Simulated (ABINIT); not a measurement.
CdSe (Cadmoselite), treated twice.

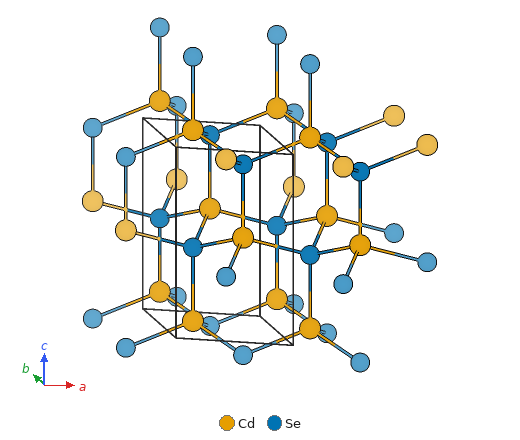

The structure (cadmium orange, selenium blue). 2×2×1 cells are drawn. Some periodic images of atoms are drawn too.

The database entry behind the starting cell differs from later determinations by our own check (inner coordinate of an old entry), so it need not match the best structure at ambient conditions.

The structure is hexagonal, space group P6_3mc (No. 186). Conventional cell: a = 4.300 Å, b = 4.300 Å, c = 7.020 Å, α = 90.00°, β = 90.00°, γ = 120.00°. Nearest to Cd lie 4 Se at 2.61 to 2.70 Å. Se has 4 Cd at 2.61 to 2.70 Å nearest. Farther neighbours and most contacts between anions are not listed.

```xyz
4
Lattice="4.3000 0.0000 0.0000 -2.1500 3.7239 0.0000 0.0000 0.0000 7.0200" Properties=species:S:1:pos:R:3 pbc="T T T"
Cd    0.0000    2.4826    0.0000
Cd    2.1500    1.2413    3.5100
Se    0.0000    2.4826    2.7027
Se    2.1500    1.2413    6.2127
```

The cell and positions come from the Crystallography Open Database and are kept as given unless a step says otherwise.

The first (ABINIT, G0W0 on PBE, norm-conserving files, 3×3×2 mesh, 118 bands, screening to 106.1 eV, Godby-Needs plasmon pole) moved the gap on the mesh from 0.70 eV to 1.23 eV.

Question: What gap does the second give (ABINIT, evGW0 on PBE, norm-conserving files, 3×3×2 mesh, 118 bands, screening to 106.1 eV, Godby-Needs plasmon pole, carried to self-consistency)?

1.28 eV, that is +0.06 eV from the first. Updating the levels in G widens the gap a little.

The 3×3×2 mesh is coarse for this cell, which bears on the long-range parts of exchange and screening.

The RPA ε∞ on this mesh reaches over 25; with a narrow direct gap a coarse mesh can overstate it, and the correction is then too small.

Measured cost of this study's runs, whether or not they are used above (ABINIT, PBE, CdSe, 4 atoms, cutoff 48 Ha), all on 8 MPI ranks of Intel Xeon Platinum 8488C (Sapphire Rapids), shared host:

| run | k-mesh | bands | screening cutoff | frequencies | runs | wall time |
| --- | --- | --- | --- | --- | --- | --- |
| SCF | 6×6×4 | – | – | – | 1 | 2.1 min |
| states at fixed density | 3×3×2 | 128 | – | – | 1 | 71 s |
| screening | 3×3×2 | 118 | 3.9 Ha | plasmon pole | 1 | 48 s |
| G0W0 self-energy | 3×3×2 | 118 | 3.9 Ha | plasmon pole | 1 | 5.5 s |
| evGW0 self-energy, one cycle | 3×3×2 | 118 | 3.9 Ha | plasmon pole | 3 | 1.7 to 1.8 min each |

Each time is that of one step. Some steps read the files of earlier runs, which need not all be listed here.

[Paths, hosts, dates, memory and timing lines, banners, echoed tables and standing remarks are left out of the program output.]

[Logs are printed without paths, hosts, clocks, repeated set-up lines and the standing remarks that a program may print on its own settings, such as how far it seeks lower states.]

[Runs of the session that timed out or met a known fault of the program may be left out.]

[Hosts, paths, dates, database ids (printed as entryN), source tags and the programs' standing remarks are cut or masked in the printed files.]

[G0W0 gaps are taken among the corrected bands and points alone; a level outside them can change the order at an edge.]

[Where the unnamed code stands beside ABINIT at settings called matched, ABINIT's density can come from a denser mesh and the files from another edition; pairs whose starting gaps differed by over 0.03 eV were left out, so agreement reads better than it is.]
